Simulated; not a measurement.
# CaPb: two normal modes frozen in, part 3 of 3

A grid of calculations on CaPb (P4/mmm, No. 123; 2 atoms in the cell), to see where the energy is lowest and how it rises around there.

DFT LDA, scalar-relativistic, plane waves, PAW.

### 14 Variant: xc revpbe, n_extra_bands 8, ecutwfc left out

Contents of input.yaml:

```yaml
crystal:
  lattice:
    - [3.4684021342, 0.0, 0.0]
    - [0.0, 3.4684021342, 0.0]
    - [0.0, 0.0, 4.5272385114]
  atoms:
    - { symbol: Ca, position: [-0.101199338, -0.101199338, 0.0] }
    - { symbol: Pb, position: [0.519574648, 0.519574648, 0.5] }
kpoints:
  mp_grid: { grid: [14, 14, 10] }
hamiltonian:
  xc: revpbe
scf:
  occupations: { method: gaussian, width: 0.15 }
  n_extra_bands: 8
output:
  forces: true
  eigenvalues: true
  stress: true
```

The run is started by

```
$ dft run input.yaml --threads 1 --pin off --max-ram 2048MiB --backend cpu --events-out ev --progress --plain --runs-dir out
```

Log:

```text
Warning: RAYON_NUM_THREADS=1 ignored (pool sized by the plan → 1); use --threads N
scf.n_extra_bands = 8 over 12 filled bands (N_el = 24.0): the run solves 20 bands
Engine: dft, aarch64-unknown-linux-gnu
Pseudopotentials: kind: paw
Pseudopotential: Ca, paw, valence charge 10, recommended cutoff 420 eV (normal), Ca.paw
Pseudopotential: Pb, paw, valence charge 14, recommended cutoff 420 eV (normal), Pb.paw
Functional definition: revPBE
  parameter kappa = 1.245
  parameter beta = 0.06672455060314922
  exchange = pbe_x(kappa = kappa, mu = beta*pi^2/3)
  correlation = pbe_c(beta = beta)
Crystal: 2 atoms, lattice volume = 54.462 Å³
Basis set: ecut = 420 eV, 1035 PW (Γ), exchange–correlation on 48×48×64 points (8 copies of the dense FFT grid, shifted against one another)
Bands: 20, of which v1, the nominal top of the filled ones, is band 12 counted from 1 (11 counted from 0)
Symmetry: 4 space group operations
Space group: Amm2 (ITA 38), of the structure as read, at distance tolerance 3.8e-5 Å
k-points: 342 of 1960 (time reversal used)
Non-local potential: Ca, projectors of the file, l = 0: 3, l = 1: 2, l = 2: 2
Non-local potential: Pb, projectors of the file, l = 0: 2, l = 1: 2, l = 2: 2, l = 3: 2
PAW form: soft (Blöchl's): semilocal exchange-correlation on the pseudo side does not see the compensation charge
PAW frozen core: Ca, regenerated for the run's functional, and the local potential with it (the file was generated under x = pbe(κ = 0.804, μ = 0.2195149727645171), c = pbe(β = 0.06672455060314922))
PAW frozen core: Pb, regenerated for the run's functional, and the local potential with it (the file was generated under x = pbe(κ = 0.804, μ = 0.2195149727645171), c = pbe(β = 0.06672455060314922))
PAW one-centre angular grid: Ca, 110 points (default); XC on 64 Gauss nodes
PAW one-centre angular grid: Pb, 590 points (default); XC on 64 Gauss nodes
Initial density: superposition of atomic densities (neutral atoms: chi_scale 0, normalization atom), corrected by the library's trained network
Initial wavefunctions: pseudopotential atomic-orbital guess
Functional: x = revpbe(κ = 1.245, μ = 0.2195149727645171), c = pbe(β = 0.06672455060314922)
SCF iter   1: F=—  HF=-13737.676296 eV  |F-HF|=—  |Δ(HF+E_count)|=         —  Δρ=1.94e-3  dr2=3.29e-3  ethr=1.77e-3  ⟨swp⟩=8.6  Hψ=45638  notcnv=0  defer=5
preconditioner: auto → Kerker (q_TF=auto, 2.380 Å⁻¹)  [metal: Δε(μ)=0.008 eV  Ē_g=19.211 eV  σ=0.150 eV  W_gap=0.03  n_scr=14 (ndim 8)  ℏωp=23.6 eV  f_vac=0.000  D(μ)=0.94/eV (n_scr^D=2)]
SCF iter   2: F=—  HF=-13737.676407 eV  |F-HF|=—  |Δ(HF+E_count)|=   1.11e-4  Δρ=1.00e-3  dr2=6.78e-4  ethr=1.37e-5  ⟨swp⟩=2.3  Hψ=12198  notcnv=0  defer=5
SCF iter   3: F=—  HF=-13737.676529 eV  |F-HF|=—  |Δ(HF+E_count)|=   1.22e-4  Δρ=3.88e-4  dr2=1.62e-4  ethr=2.83e-6  ⟨swp⟩=2.0  Hψ=7300  notcnv=0  defer=5
SCF iter   4: F=—  HF=-13737.676529 eV  |F-HF|=—  |Δ(HF+E_count)|=   8.86e-7  Δρ=8.74e-5  dr2=6.39e-6  ethr=6.73e-7  ⟨swp⟩=2.0  Hψ=6962  notcnv=0  defer=5
SCF iter   5: F=—  HF=-13737.676553 eV  |F-HF|=—  |Δ(HF+E_count)|=   2.45e-5  Δρ=3.06e-5  dr2=7.03e-7  ethr=2.66e-8  ⟨swp⟩=2.3  Hψ=8012  notcnv=0  defer=5
SCF iter   6: F=-13737.676553 eV  HF=-13737.676553 eV  |F-HF|=1.75e-8  |Δ(HF+E_count)|=   1.24e-7  Δρ=8.26e-6  dr2=7.23e-8  ethr=4.17e-10  ⟨swp⟩=9.2  Hψ=35345  notcnv=0
SCF 1 converged in 6 iterations: F = -13737.676553 eV  dr2 = 7.23e-8
SCF converged after 6 iterations
Free energy (F): -13737.676553 eV
Harris-Foulkes:  -13737.676553 eV  (|F-HF|=1.75e-8)
Internal energy: -13737.666090 eV  (E = F + TS)
E sigma→0 (E₀):  -13737.671322 eV
Entropy (-TS):   -0.010463 eV (-5.232 meV/atom)
Fermi energy:    10.481247 eV
--- Per-component energies (eV) ---
  E_band       = -155.457811
  E_kinetic    = 573.471051
  E_local      = -1728.588223  (includes V_loc(G=0)·N_el)
  E_nonlocal   = 412.424648
  E_hartree    = 648.303509
  E_xc         = -359.848229
  E_vxc        = -305.538377  (∫ρ·V_xc dr)
  E_paw        = -11280.330479  (= ΣΔE_a)
  E_vpaw       = -403.834921  (= ΣTr[D̂ρ^β])
  E_aug_tail   = 0.000044  (compensation charges beyond the density's cutoff)
  E_ewald      = -2003.116341
  E_core_change = 0.017930  (= ΣΔE_core)
  E_smearing   = -0.010463  (= −TS)
  E_closure    = 0.000000  (closes the sum)
  Σ components = -13737.676553   (vs F -13737.676553, Δ=0.00e0)
--- Forces (eV/Å), atoms counted from 1 ---
  atom   1  Ca     1.11692592     1.11692592     0.00000000
  atom   2  Pb    -1.11684522    -1.11684522     0.00000000
  max |Σ_I F_I| component: 8.07e-5 eV/Å
--- Stress (GPa, compression-positive) ---
        7.152774       2.557551       0.000000
        2.557551       7.152774       0.000000
        0.000000       0.000000      12.691439
  P = ⅓ Tr σ = 8.9990 GPa (89.990 kbar)
--- Band table (eV; the first three rows and the last of 342) ---
  k-point 0: bands = ["-30.8414", "-11.8639", "-11.7649", "-11.7419", "-6.3959", "-6.2203", "-6.1353", "-6.0959", "-6.0952", "0.2156", "9.8405", "10.3430", "11.3511", "14.3161", "14.4523", "14.5302", "15.1465", "15.1678", "15.6572", "19.3615"]
  k-point 1: bands = ["-30.8413", "-11.8673", "-11.7650", "-11.7417", "-6.3963", "-6.2187", "-6.1352", "-6.0964", "-6.0953", "0.2703", "8.9746", "11.1161", "11.3892", "13.9549", "14.2324", "14.9561", "15.2375", "15.3851", "15.8653", "19.2196"]
  k-point 2: bands = ["-30.8410", "-11.8762", "-11.7650", "-11.7412", "-6.3972", "-6.2143", "-6.1351", "-6.0975", "-6.0956", "0.4216", "7.9480", "11.4975", "11.8969", "13.5398", "13.8652", "15.2685", "15.7131", "15.7644", "16.4252", "19.0162"]
  k-point 341: bands = ["-30.7963", "-11.9879", "-11.9654", "-11.8237", "-6.2850", "-6.2248", "-6.1794", "-6.0362", "-5.9617", "4.0374", "8.2208", "8.6783", "8.9152", "13.3186", "13.6665", "14.3507", "14.3625", "16.0867", "16.1695", "16.7082"]
```

Wall time 27 s (1 thread of Arm Neoverse V2, shared host); peak memory 0.62 GiB.

```
    run     ending   energy change  pressure (GPa)  gap (eV)  force (eV/Å)  cycles  time
step 13  converged               -             3.0      0.00          1.37       6  23 s
variant  converged  not comparable             9.0      0.00          1.58       6  27 s
```

Total energies don't compare across a change of functional; the pressure goes from 3.0 to 9.0 GPa and the largest force goes from 1.37 to 1.58 eV/Å. At this fixed cell a higher pressure means that this functional prefers a larger volume than the reference.

### 15 The run at (−0.117 Å, −0.117 Å)

Contents of input.yaml:

```yaml
crystal:
  lattice:
    - [3.4684021342, 0.0, 0.0]
    - [0.0, 3.4684021342, 0.0]
    - [0.0, 0.0, 4.5272385114]
  atoms:
    - { symbol: Ca, position: [-0.0337331127, -0.0337331127, 0.0] }
    - { symbol: Pb, position: [0.5065248827, 0.5065248827, 0.5] }
basis:
  ecutwfc: 420
kpoints:
  mp_grid: { grid: [14, 14, 10] }
hamiltonian:
  xc: lda
scf:
  occupations: { method: gaussian, width: 0.15 }
output:
  forces: true
  stress: true
  eigenvalues: true
```

The run is started by

```
$ dft run input.yaml --threads 1 --pin off --max-ram 2048MiB --backend cpu --events-out ev --progress --plain --runs-dir out
```

Log (excerpt; [...] marks lines left out):

```text
Warning: RAYON_NUM_THREADS=1 ignored (pool sized by the plan → 1); use --threads N
[...]
[... 4 set-up lines as earlier in the session ...]
[...]
Crystal: 2 atoms, lattice volume = 54.462 Å³
Basis set: ecut = 420 eV, 1035 PW (Γ)
[...]
  atom   2  Pb    -0.27529062    -0.27529062     0.00000000
[...]
--- Stress (GPa, compression-positive) ---
        0.489293       0.296864       0.000000
        0.296864       0.489293       0.000000
        0.000000       0.000000       0.073879
  P = ⅓ Tr σ = 0.3508 GPa (3.508 kbar)
--- Band table (eV; the first three rows and the last of 342) ---
  k-point 0: bands = ["-30.8077", "-12.0683", "-11.9867", "-11.9839", "-6.5976", "-6.4125", "-6.3123", "-6.3065", "-6.2959", "-0.1991", "9.4738", "10.0552", "11.1741", "13.7832", "13.9132", "14.0586"]
[...]
```

Wall time 23 s (1 thread of Arm Neoverse V2, shared host); peak memory 0.56 GiB.

On the map this point reads 0.038 eV.

### 16 Energy over the grid

15 points were computed, 66 more follow by symmetry. Energies in eV, from the relaxed high-symmetry cell:

```csv
"amplitude of mode 5 (125 cm⁻¹), largest displacement (Å) ↓, amplitude of mode 4 (125 cm⁻¹), largest displacement (Å) →",−0.468,−0.351,−0.234,−0.117,0.000,0.117,0.234,0.351,0.468
0.468,0.706,0.527,0.395,0.313,0.286,0.313,0.395,0.527,0.706
0.351,0.527,0.372,0.258,0.188,0.164,0.188,0.258,0.372,0.527
0.234,0.395,0.258,0.157,0.095,0.074,0.095,0.157,0.258,0.395
0.117,0.313,0.188,0.095,0.038,0.019,0.038,0.095,0.188,0.313
0.000,0.286,0.164,0.074,0.019,0.000,0.019,0.074,0.164,0.286
−0.117,0.313,0.188,0.095,0.038,0.019,0.038,0.095,0.188,0.313
−0.234,0.395,0.258,0.157,0.095,0.074,0.095,0.157,0.258,0.395
−0.351,0.527,0.372,0.258,0.188,0.164,0.188,0.258,0.372,0.527
−0.468,0.706,0.527,0.395,0.313,0.286,0.313,0.395,0.527,0.706
```

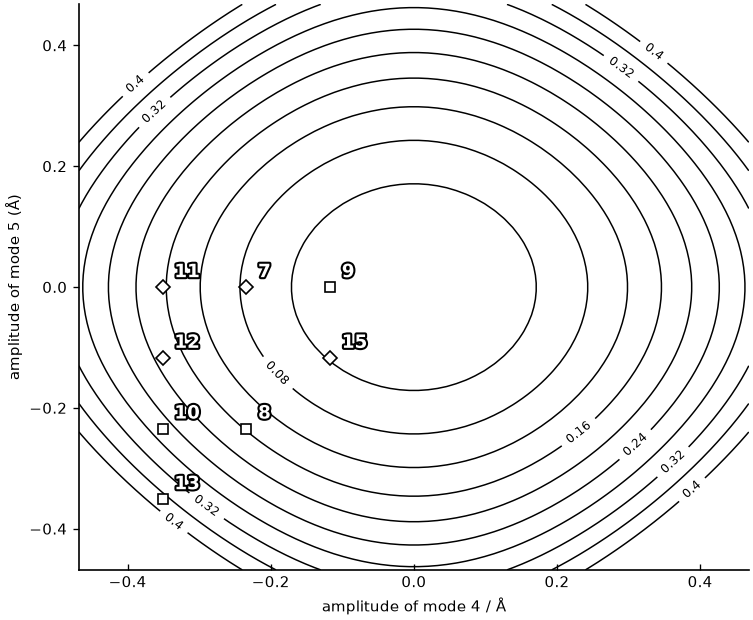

The map; numbers mark the steps of this session that print a point's run. In the figure: contour lines labelled in eV. Between grid points the surface is interpolated.

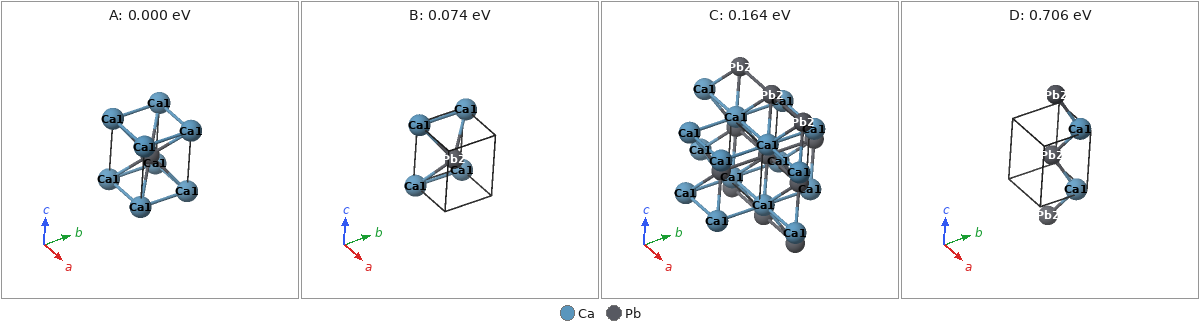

Structures on the grid, at one scale: A at (0.000 Å, 0.000 Å); B at (0.234 Å, 0.000 Å); C at (0.000 Å, 0.351 Å); D at (−0.468 Å, −0.468 Å).

On the same grid, pressure (GPa):

```tsv
amplitude of mode 5 (125 cm⁻¹), largest displacement (Å) ↓, amplitude of mode 4 (125 cm⁻¹), largest displacement (Å) →	−0.468	−0.351	−0.234	−0.117	0.000	0.117	0.234	0.351	0.468
0.468	5.60	4.26	3.27	2.67	2.46	2.67	3.27	4.26	5.60
0.351	4.26	3.05	2.15	1.61	1.43	1.61	2.15	3.05	4.26
0.234	3.27	2.15	1.33	0.83	0.66	0.83	1.33	2.15	3.27
0.117	2.67	1.61	0.83	0.35	0.19	0.35	0.83	1.61	2.67
0.000	2.46	1.43	0.66	0.19	0.03	0.19	0.66	1.43	2.46
−0.117	2.67	1.61	0.83	0.35	0.19	0.35	0.83	1.61	2.67
−0.234	3.27	2.15	1.33	0.83	0.66	0.83	1.33	2.15	3.27
−0.351	4.26	3.05	2.15	1.61	1.43	1.61	2.15	3.05	4.26
−0.468	5.60	4.26	3.27	2.67	2.46	2.67	3.27	4.26	5.60
```

### 17 Outcome

The summary covers parts 1 to 3. Changes of volume or cell count from the first structure of part 1.

| quantity | value |
| --- | --- |
| relaxed cell | a = 3.468 Å, b = 3.468 Å, c = 4.527 Å, α = 90.00°, β = 90.00°, γ = 90.00° |
| space group (0.01 Å) | P4/mmm (No. 123) |
| volume | 27.23 Å³/atom |
| formation energy (elements from runs with the same settings, not shown) | -0.64 eV/atom |
| lowest point | (0.000 Å, 0.000 Å), 0.000 eV |
| highest computed point | (−0.468 Å, −0.468 Å), 0.706 eV above the lowest |
| modes | 6 from 0 to 172 cm⁻¹ |
| pressure (GPa) | 0.03 at (0.000 Å, 0.000 Å) to 5.60 at (−0.468 Å, −0.468 Å); 0.03 at the lowest point |
| time for all points | 8 min on 1 thread, shared host |
| step 14, run with xc revpbe, n_extra_bands 8, ecutwfc left out (against step 13) | converged; the pressure goes from 3.0 to 9.0 GPa; the largest force goes from 1.37 to 1.58 eV/Å |

**Reading.** Relaxation lowered the volume by 7.5 %. No mode of this cell is imaginary beyond 10 cm⁻¹; other wave vectors were not probed. The lowest computed point is at (0.000 Å, 0.000 Å), which is the relaxed high-symmetry cell itself. No other kind of well shows on this grid. The highest computed point, (−0.468 Å, −0.468 Å), lies 0.706 eV above the lowest. Round the minimum the two coordinates are nearly uncoupled. A rigid map gives upper bounds: relaxing the other coordinates can only lower a point. The runs treat Pb without spin-orbit coupling.
